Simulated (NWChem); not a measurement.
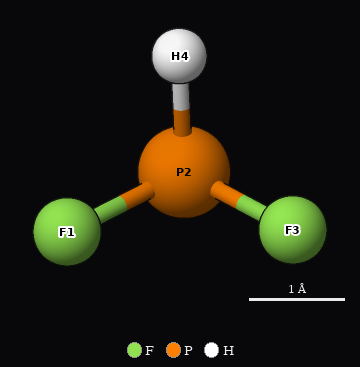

Figure 1. The structure (ball-and-stick view, seen on its broad side; atoms are numbered from 1 in the order of the input). Bond lengths as drawn: F–P 1.62 Å and H–P 1.42 Å.

## PHF$_{2}$: energy and gradient calculation (part 1 of 3)

PHF$_{2}$ (difluorophosphine), SMILES FPF, computed with revM06/4-31G, RKS, COSMO solvent benzene (NWChem 7.3.0).

The geometry comes from this level: GFN2-xTB.

### Log
```
Northwest Computational Chemistry Package (NWChem) 7.3.0
             --------------------------------------------------------

           Job information
           ---------------

    nwchem branch   = 7.3.0
    use scalapack   = T
    input           = calc.nw
    prefix          = calc.
    data base       = ./calc.db
    status          = startup
    nproc           =        1

           Memory information
           ------------------

    heap     =     28835838 doubles =      220.0 Mbytes
    stack    =    115343355 doubles =      880.0 Mbytes
    global   =    144179200 doubles =     1100.0 Mbytes (distinct from heap & stack)
    total    =    288358393 doubles =     2200.0 Mbytes
    verify   = yes
    hardfail = no

           Directory information
           ---------------------

  0 permanent = .
  0 scratch   = .

                                NWChem Input Module
                                -------------------

 Scaling coordinates for geometry "geometry" by  1.889725989
 (inverse scale =  0.529177249)

                             Geometry "geometry" -> ""
                             -------------------------

 Output coordinates in angstroms (scale by  1.889725989 to convert to a.u.)

  No.       Tag          Charge          X              Y              Z
 ---- ---------------- ---------- -------------- -------------- --------------
    1 F                    9.0000     1.20070000     0.60388000    -0.24405000
    2 P                   15.0000    -0.02080000    -0.43302000    -0.46000000
    3 F                    9.0000    -1.17716000     0.66548000    -0.19564000
    4 H                    1.0000    -0.00274000    -0.83634000     0.89969000

      Atomic Mass
      -----------

      F                 18.998400
      P                 30.973760
      H                  1.007825

 Effective nuclear repulsion energy (a.u.)     116.3203019341

            Nuclear Dipole moment (a.u.)
            ----------------------------
        X                 Y               Z
 ---------------- ---------------- ----------------
    -0.1944150097     7.7338925809   -18.8169843258

            XYZ format geometry
            -------------------
     4
 geometry
 F                     1.20070000     0.60388000    -0.24405000
 P                    -0.02080000    -0.43302000    -0.46000000
 F                    -1.17716000     0.66548000    -0.19564000
 H                    -0.00274000    -0.83634000     0.89969000

 ==============================================================================
                                internuclear distances
 ------------------------------------------------------------------------------
       center one      |      center two      | atomic units |  angstroms
 ------------------------------------------------------------------------------
    2 P                |   1 F                |     3.05520  |     1.61674
    3 F                |   2 P                |     3.05514  |     1.61671
    4 H                |   2 P                |     2.68032  |     1.41836
 ------------------------------------------------------------------------------
                         number of included internuclear distances:          3
 ==============================================================================

 ==============================================================================
                                 internuclear angles
 ------------------------------------------------------------------------------
        center 1       |       center 2       |       center 3       |  degrees
 ------------------------------------------------------------------------------
    1 F                |   2 P                |   3 F                |    94.75
    1 F                |   2 P                |   4 H                |    92.56
    3 F                |   2 P                |   4 H                |    92.61
 ------------------------------------------------------------------------------
                            number of included internuclear angles:          3
 ==============================================================================

 Summary of "ao basis" -> "" (spherical)
 ------------------------------------------------------------------------------
       Tag                 Description            Shells   Functions and Types
 ---------------- ------------------------------  ------  ---------------------
 *                           4-31G                    on all atoms

                                 NWChem DFT Module
                                 -----------------

                      Basis "ao basis" -> "ao basis" (spherical)
                      -----
  [basis functions not shown]

 Summary of "ao basis" -> "ao basis" (spherical)
 ------------------------------------------------------------------------------
       Tag                 Description            Shells   Functions and Types
 ---------------- ------------------------------  ------  ---------------------
 F                           4-31G                   5        9   3s2p
 P                           4-31G                   7       13   4s3p
 H                           4-31G                   2        2   2s

 Summary of "ao basis" -> "ao basis" (spherical)
 ------------------------------------------------------------------------------
       Tag                 Description            Shells   Functions and Types
 ---------------- ------------------------------  ------  ---------------------
 F                           4-31G                   5        9   3s2p
 P                           4-31G                   7       13   4s3p
 H                           4-31G                   2        2   2s

 in cosmo_initialize ...

 solvent parameters
 solvname_short: unkn
 solvname_long:  unknown
 dielec:        2.2706

          ---------------
          -cosmo- solvent
          ---------------
 Cosmo: York-Karplus, doi: 10.1021/jp992097l
 dielectric constant -eps-     =   2.27
 screen = (eps-1)/(eps    )    =   0.55959
 surface charge correction     = lagrangian

   van der Waals surface
 --------------------------

 ---------- ATOMIC COORDINATES (A.U.) ------------ VDWR(ANG.) --
     1    2.26899399    1.14116773   -0.46118763     1.720
     2   -0.03930630   -0.81828915   -0.86927395     2.106
     3   -2.22450984    1.25757485   -0.36970599     1.720
     4   -0.00517785   -1.58045343    1.70016757     1.300
 number of segments per atom =         32
 number of   points per atom =         32
 atom (   nspa,  nppa )
 ----------------------
    1 (     22,     0 )       0
    2 (     18,     0 )       0
    3 (     21,     0 )       0
    4 (     18,     0 )       0
 number of -cosmo- surface points =       79
 molecular surface =     82.441 angstrom**2
 molecular volume  =     61.006 angstrom**3
 G(cav/disp)       =      1.272 kcal/mol
 -lineq- algorithm             =   0
 -bem- low  level              =   2
 -bem- from -octahedral-
 gaussian surface charge width =   4.50000
 degree of switching           =   1.00000
 switching function tolerance  =   0.00010
 atomic radii =
 --------------
    1  9.000  1.720
    2 15.000  2.106
    3  9.000  1.720
    4  1.000  1.300
 ...... end of -cosmo- initialization ......

  Caching 1-el integrals

            General Information
            -------------------
          SCF calculation type: DFT
          Wavefunction type:  closed shell.
          No. of atoms     :     4
          No. of electrons :    34
           Alpha electrons :    17
            Beta electrons :    17
          Charge           :     0
          Spin multiplicity:     1
          Use of symmetry is: off; symmetry adaption is: off
          Maximum number of iterations:  50
          AO basis - number of functions:    33
                     number of shells:    19
          Convergence on energy requested:  1.00D-06
          Convergence on density requested:  1.00D-05
          Convergence on gradient requested:  5.00D-04

              XC Information
              --------------
                       revM06 Method XC Functional
                     Hartree-Fock (Exact) Exchange  0.404
                        revM06 Exchange Functional  1.000
                      revM06 Correlation Potential  1.000

             Grid Information
             ----------------
          Grid used for XC integration:  coarse
          Radial quadrature: Mura-Knowles
          Angular quadrature: Lebedev.
          Tag              B.-S. Rad. Rad. Pts. Rad. Cut. Ang. Pts.
          ---              ---------- --------- --------- ---------
          F                   0.50       35           7.0       302
          P                   1.00       70           6.0       302
          H                   0.35       35           6.0       302
          Grid pruning is: on
          Number of quadrature shells:   175
          Spatial weights used:  Erf1

          Convergence Information
          -----------------------
          Convergence aids based upon iterative change in
          total energy or number of iterations.
          Levelshifting, if invoked, occurs when the
          HOMO/LUMO gap drops below (HL_TOL):  1.00D-02
          DIIS, if invoked, will attempt to extrapolate
          using up to (NFOCK): 10 stored Fock matrices.

                    Damping( 0%)  Levelshifting(0.5)       DIIS
                  --------------- ------------------- ---------------
          dE  on:    start            ASAP                start
          dE off:    2 iters         50 iters            50 iters

      Screening Tolerance Information
      -------------------------------
          Density screening/tol_rho:  1.00D-10
          AO Gaussian exp screening on grid/accAOfunc:  14
          CD Gaussian exp screening on grid/accCDfunc:  20
          XC Gaussian exp screening on grid/accXCfunc:  20
          Schwarz screening/accCoul:  1.00D-08

      Superposition of Atomic Density Guess
      -------------------------------------

 Sum of atomic energies:        -539.31152669

      Non-variational initial energy
      ------------------------------

 Total energy =    -539.718533
 1-e energy   =    -982.083423
 2-e energy   =     326.044588
 HOMO         =      -0.268725
 LUMO         =       0.069587

   Time after variat. SCF:      0.1
   Time prior to 1st pass:      0.1

 Grid_pts file          = ./calc.gridpts.0
 Record size in doubles =  12289        No. of grid_pts per rec  =   3070
 Max. records in memory =     20        Max. recs in file   = *********

           Memory utilization after 1st SCF pass:
           Heap Space remaining (MW):        0.00                  46
          Stack Space remaining (MW):      115.34           115343020

   convergence    iter        energy       DeltaE   RMS-Dens  Diis-err    time
 ---------------- ----- ----------------- --------- --------- ---------  ------
     COSMO gas phase
 d= 0,ls=0.0,diis     1   -540.8065046084 -6.57D+02  3.02D-02  6.48D-01     0.3
 d= 0,ls=0.0,diis     2   -540.8155814193 -9.08D-03  1.34D-02  8.02D-01     0.5
 d= 0,ls=0.0,diis     3   -540.8841263306 -6.85D-02  1.71D-03  9.98D-03     0.7
 d= 0,ls=0.0,diis     4   -540.8848518175 -7.25D-04  4.58D-04  2.74D-04     0.8
 d= 0,ls=0.0,diis     5   -540.8848852985 -3.35D-05  7.11D-05  2.30D-06     0.9
 d= 0,ls=0.0,diis     6   -540.8848858089 -5.10D-07  1.96D-05  1.46D-07     1.0
 d= 0,ls=0.0,diis     7   -540.8848858405 -3.17D-08  2.95D-06  1.97D-09     1.1

           Memory utilization after 1st SCF pass:
           Heap Space remaining (MW):        0.00                  30
          Stack Space remaining (MW):      115.34           115343020

   convergence    iter        energy       DeltaE   RMS-Dens  Diis-err    time
 ---------------- ----- ----------------- --------- --------- ---------  ------
     COSMO solvation phase
 d= 0,ls=0.0,diis     1   -540.8901636384 -5.28D-03  2.26D-03  9.94D-04     1.2
 d= 0,ls=0.0,diis     2   -540.8904507531 -2.87D-04  4.15D-04  7.63D-04     1.4
 d= 0,ls=0.0,diis     3   -540.8905081268 -5.74D-05  1.33D-04  3.73D-05     1.5
 d= 0,ls=0.0,diis     4   -540.8905119333 -3.81D-06  2.96D-05  5.90D-07     1.6
 d= 0,ls=0.0,diis     5   -540.8905120173 -8.40D-08  4.03D-06  5.97D-09     1.7

         Total DFT energy =     -540.890512017318
      One electron energy =     -981.473013956463
           Coulomb energy =      368.922237000523
    Exchange-Corr. energy =      -44.577546772972
 Nuclear repulsion energy =      116.320301934103

             COSMO energy =       -0.082490222509

 Numeric. integr. density =       33.999989159691

     Total iterative time =      1.6s

                                   COSMO solvation results
                                   -----------------------

                 gas phase energy =      -540.884885840525
                 sol phase energy =      -540.890512017318
 (electrostatic) solvation energy =         0.005626176793 (    3.53 kcal/mol)

                       DFT Final Molecular Orbital Analysis
                       ------------------------------------

 Vector    1  Occ=2.000000D+00  E=-7.774042D+01
              MO Center= -2.1D-02, -4.3D-01, -4.6D-01, r^2= 4.1D-03
   Bfn.  Coefficient  Atom+Function         Bfn.  Coefficient  Atom+Function
  ----- ------------  ---------------      ----- ------------  ---------------
    10      0.991360  2 P  s                 11      0.029606  2 P  s

 Vector    2  Occ=2.000000D+00  E=-2.500881D+01
              MO Center= -1.7D-01,  6.4D-01, -2.2D-01, r^2= 1.4D+00
   Bfn.  Coefficient  Atom+Function         Bfn.  Coefficient  Atom+Function
  ----- ------------  ---------------      ----- ------------  ---------------
    23      0.752552  3 F  s                  1      0.644140  1 F  s
    24      0.042167  3 F  s                  2      0.036323  1 F  s

 Vector    3  Occ=2.000000D+00  E=-2.500853D+01
              MO Center=  2.0D-01,  6.3D-01, -2.2D-01, r^2= 1.4D+00
   Bfn.  Coefficient  Atom+Function         Bfn.  Coefficient  Atom+Function
  ----- ------------  ---------------      ----- ------------  ---------------
     1      0.752461  1 F  s                 23     -0.644032  3 F  s
     2      0.040688  1 F  s                 24     -0.034595  3 F  s

 Vector    4  Occ=2.000000D+00  E=-6.889060D+00
              MO Center= -2.1D-02, -4.3D-01, -4.6D-01, r^2= 9.0D-02
   Bfn.  Coefficient  Atom+Function         Bfn.  Coefficient  Atom+Function
  ----- ------------  ---------------      ----- ------------  ---------------
    11      1.007397  2 P  s                 10     -0.274095  2 P  s
    15      0.105356  2 P  s                 19     -0.034553  2 P  s

 Vector    5  Occ=2.000000D+00  E=-5.011762D+00
              MO Center= -2.1D-02, -4.3D-01, -4.6D-01, r^2= 8.3D-02
   Bfn.  Coefficient  Atom+Function         Bfn.  Coefficient  Atom+Function
  ----- ------------  ---------------      ----- ------------  ---------------
    12      0.966038  2 P  px                16      0.085654  2 P  px
    13     -0.025164  2 P  py

 Vector    6  Occ=2.000000D+00  E=-5.009400D+00
              MO Center= -2.1D-02, -4.4D-01, -4.6D-01, r^2= 8.3D-02
   Bfn.  Coefficient  Atom+Function         Bfn.  Coefficient  Atom+Function
  ----- ------------  ---------------      ----- ------------  ---------------
    13      0.902648  2 P  py                14     -0.345679  2 P  pz
    17      0.079548  2 P  py                18     -0.030743  2 P  pz

 Vector    7  Occ=2.000000D+00  E=-5.002385D+00
              MO Center= -2.1D-02, -4.4D-01, -4.7D-01, r^2= 8.3D-02
   Bfn.  Coefficient  Atom+Function         Bfn.  Coefficient  Atom+Function
  ----- ------------  ---------------      ----- ------------  ---------------
    14      0.903155  2 P  pz                13      0.345132  2 P  py
    18      0.078132  2 P  pz                17      0.029861  2 P  py
    12      0.027371  2 P  px

 Vector    8  Occ=2.000000D+00  E=-1.325018D+00
              MO Center=  7.4D-03,  5.1D-01, -2.4D-01, r^2= 1.5D+00
   Bfn.  Coefficient  Atom+Function         Bfn.  Coefficient  Atom+Function
  ----- ------------  ---------------      ----- ------------  ---------------
     6      0.392648  1 F  s                 28      0.392942  3 F  s
     2      0.300533  1 F  s                 24      0.300748  3 F  s
     1     -0.155466  1 F  s                 23     -0.155577  3 F  s
    11     -0.104646  2 P  s                 19      0.092116  2 P  s
    15      0.069941  2 P  s                  3     -0.060997  1 F  px
```

The NWChem run behind this (4 atoms in its input) needed 2.6 s (wall time) on one thread of Intel Xeon Platinum 8488C (Sapphire Rapids). The command was `nwchem calc.nw > calc.out`. The host was shared, so the time is rough.
